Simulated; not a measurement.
# Geometry relaxation of TiC16 (part 1 of 4)

System: TiC16 (slab, 17 atoms in the cell).
Method: DFT LDA, scalar-relativistic, plane waves, PAW, spin-polarised.

The structure derives from a Materials Project entry. The input holds or restrains some coordinates. Forces given for the steps count only the free coordinates. It belongs to a series of runs on one base structure; here: Ti at a top C site, atoms relaxed. Figures and captions count atoms from 1; the log counts them from 0 in places.

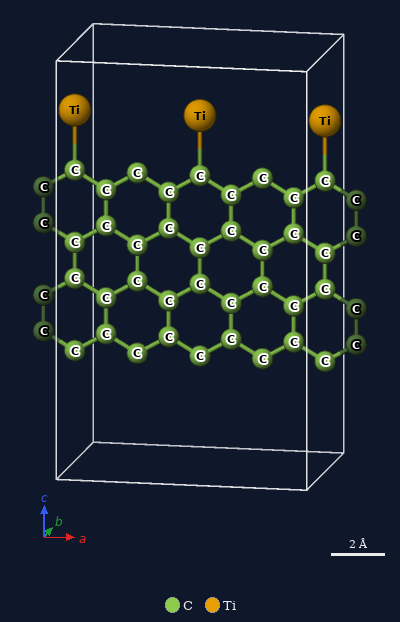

*The starting structure (ball-and-stick view of the 2 repeat of the cell, with the vacuum cut short, seen slightly off an axis; neighbours outside the cell are drawn fainter). An atom can appear more than once, as a periodic image.*

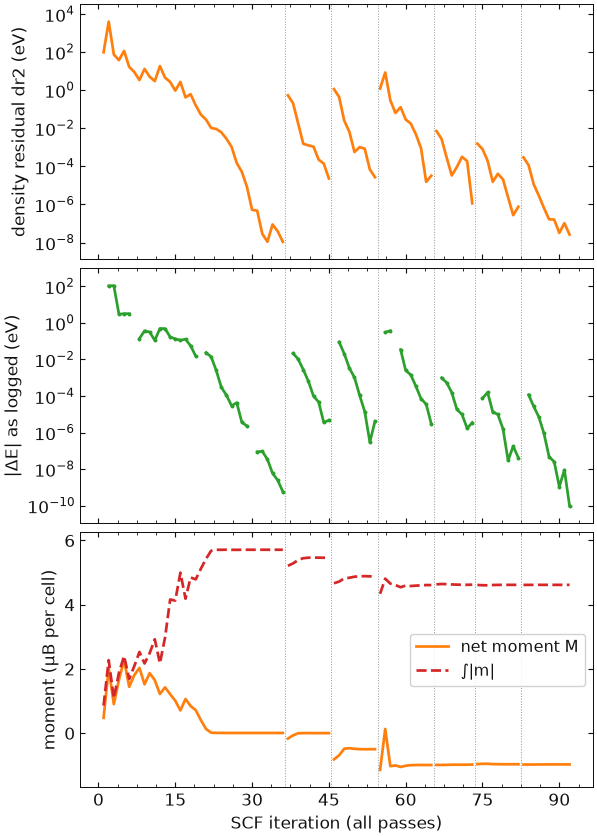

*Convergence of the self-consistent field: density residual dr2, size of the energy change and magnetic moment against the SCF iteration. The dotted lines part the SCF passes of the relaxation: geometry steps, rejected trials and re-solves on a re-selected basis.*

The 7 passes take 8 to 36 iterations each, 92 in all. The net moment goes from 0.5 to −1.0 μB per cell, with excursions between −1.1 and 2.3 on the way.

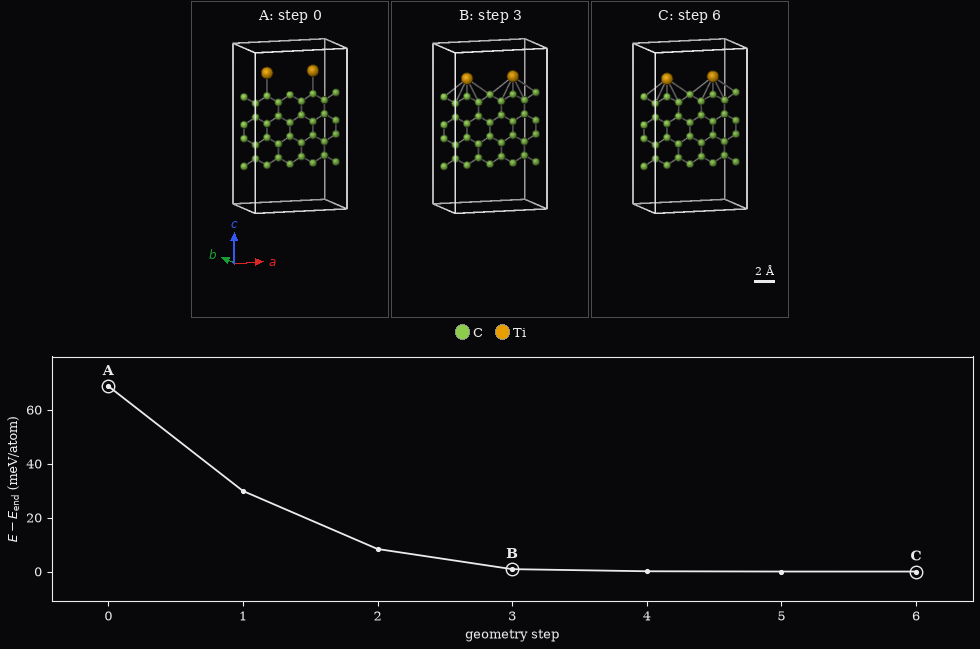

*Frames of the restrained relaxation (ball-and-stick view of the 2 repeat of the cell, with the vacuum cut short (origin shifted), seen slightly off an axis) above the curves, on which the letters mark them (the first geometry is step 0 here and step 1 in the log).*

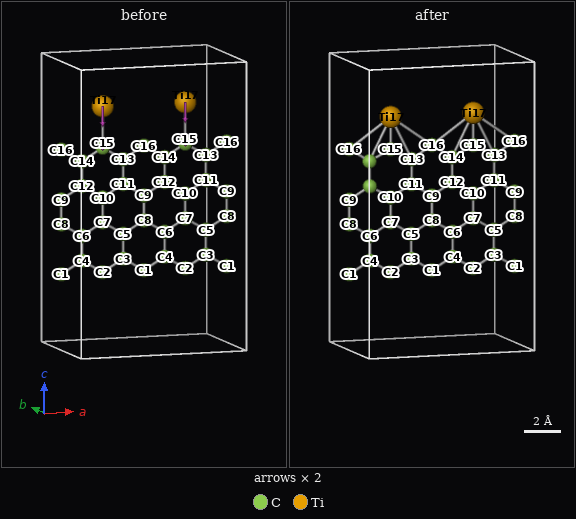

*Before (left) and after (right) the restrained relaxation, at one scale (ball-and-stick view of the 2 repeat of the cell, with the vacuum cut short (origin shifted), seen slightly off an axis). The pink arrows give the displacements, magnified 2 times.*

The largest move is that of Ti17, 0.60 Å. By element the largest moves are Ti 0.60 Å, C 0.09 Å. The lattice vectors keep their values. Among the contacts that change: C13–Ti17 3.306 → 2.770 Å, C15–Ti17 2.360 → 1.846 Å, C16–Ti17 3.406 → 3.000 Å, C11–C13 1.418 → 1.431 Å. Among the angles that change: C13–C15–C14 120.0° → 127.6°, C12–C14–C15 120.0° → 115.3°, C13–C16–C14 120.0° → 116.2°. Over 6 geometry steps the energy falls by 68.8 meV per atom. Largest force component: 3.2 eV/Å at the start, 0.011 eV/Å at the end. (Atoms are counted from 1 in the order of the input.)

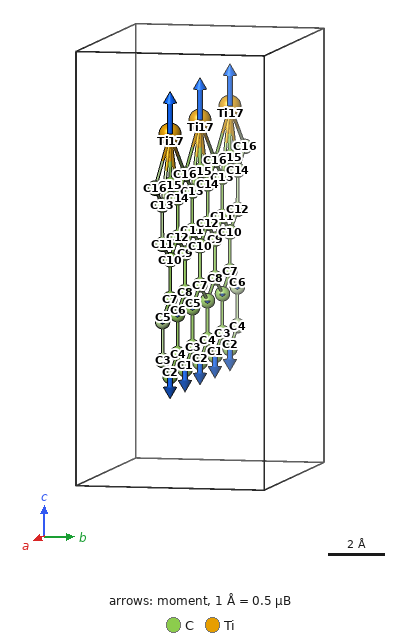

*Magnetic moments of the sites as blue arrows (ball-and-stick view of the 2 repeat of the cell, with the vacuum cut short, seen slightly off an axis; neighbours outside the cell are drawn fainter; atoms are numbered from 1 in the order of the input); small moments hardly show. The run is collinear, so the axis drawn is arbitrary.*

Site moments: Ti17 (0.79 μB); C1, C2 (−0.42 μB); C5, C6 (−0.06 μB). They are counted near the atoms and needn't add up to the moment of the cell.

The input that produced these results follows, with the program's output.

**Input file**
```yaml
crystal:
  lattice:
    - [4.91234032, 0.0, 0.0]
    - [0.0, 8.52380336, 0.0]
    - [0.0, 0.0, 26.4503524755]
  atoms:
    - { symbol: C, position: [0.499999995, 0.0, 0.3213567762] }
    - { symbol: C, position: [0.999999995, 0.0, 0.3213567762] }
    - { symbol: C, position: [0.25, 0.0, 0.3481630465] }
    - { symbol: C, position: [0.75, 0.0, 0.3481630465] }
    - { symbol: C, position: [0.249999995, 0.0, 0.4017755776] }
    - { symbol: C, position: [0.749999995, 0.0, 0.4017755776] }
    - { symbol: C, position: [0.0, 0.0, 0.4285818478] }
    - { symbol: C, position: [0.5, 0.0, 0.4285818478] }
    - { symbol: C, position: [0.499999995, 0.0, 0.4821943884] }
    - { symbol: C, position: [0.999999995, 0.0, 0.4821943884] }
    - { symbol: C, position: [0.25, 0.0, 0.5090006587] }
    - { symbol: C, position: [0.75, 0.0, 0.5090006587] }
    - { symbol: C, position: [0.249999995, 0.0, 0.5626131898] }
    - { symbol: C, position: [0.749999995, 0.0, 0.5626131898] }
    - { symbol: C, position: [0.0, 0.0, 0.5894194601] }
    - { symbol: C, position: [0.5, 0.0, 0.5894194601] }
    - { symbol: Ti, position: [0.0, 0.0, 0.6786432238], spin: 2.0 }
basis:
  ecutwfc: 600.0
  fft_grid_basis: typed
kpoints:
  mp_grid: { grid: [5, 3, 1] }
hamiltonian:
  xc: lda
  pseudopotentials: { kind: paw }
scf:
  occupations: { method: gaussian, width: 0.1 }
output:
  forces: true
  eigenvalues: true
  populations: true
efield:
  axis: 3
  dipole_correction: true
  ramp_width: 0.04
magnetization:
  spin_polarized: true
relax:
  adjacent_minimum: "off"
  f_tol: 0.04
  max_steps: 40
  constraints: [{ sites: [0, 1, 2, 3, 4, 5, 6, 7] }]
```

Launched with:
```bash
dft run input.yaml --threads 4 --pin off --max-ram 8847MiB --backend cpu --events-out ev --progress --plain --runs-dir out
```

**The program's output**
```
Engine: dft, aarch64-unknown-linux-gnu
Pseudopotentials: kind: paw
Pseudopotential: C, paw, valence charge 4, recommended cutoff 420 eV (normal), C.paw
Pseudopotential: Ti, paw, valence charge 12, recommended cutoff 420 eV (normal), Ti.paw
Functional definition: SPW92
  exchange = slater_x
  correlation = pw_c
Crystal: 17 atoms, lattice volume = 1107.524 Å³
Basis set: ecut = 600 eV, 36901 PW (Γ)
Bands: 56, of which v1, the nominal top of the filled ones, is band 38 counted from 1 (37 counted from 0)
Symmetry: 4 space group operations
k-points: 6 of 15
Non-local potential: C, projectors of the file, l = 0: 2, l = 1: 2, l = 2: 1
Non-local potential: Ti, projectors of the file, l = 0: 3, l = 1: 2, l = 2: 3, l = 3: 1
PAW form: soft (Blöchl's): semilocal exchange-correlation on the pseudo side does not see the compensation charge
PAW frozen core: C, regenerated for the run's functional, and the local potential with it (the file was generated under x = pbe(κ = 0.804, μ = 0.2195149727645171), c = pbe(β = 0.06672455060314922))
PAW frozen core: Ti, regenerated for the run's functional, and the local potential with it (the file was generated under x = pbe(κ = 0.804, μ = 0.2195149727645171), c = pbe(β = 0.06672455060314922))
PAW one-centre angular grid: C, 110 points (default); XC on 64 Gauss nodes
PAW one-centre angular grid: Ti, 590 points (default); XC on 64 Gauss nodes
Initial density: superposition of atomic densities (neutral atoms: chi_scale 0, normalization atom)
Starting moments: Σ|m| = 2 μB on 1 of 17 sites
Initial wavefunctions: pseudopotential atomic-orbital guess
Functional: x = slater, c = lda
```

Cost: the LDA relaxation behind this (17 atoms in its input) took 8.2 min (wall time) on 4 threads of Arm Neoverse V2, with a peak memory of 3.1 GiB. The host was shared, so the time is rough. The program was a development build.
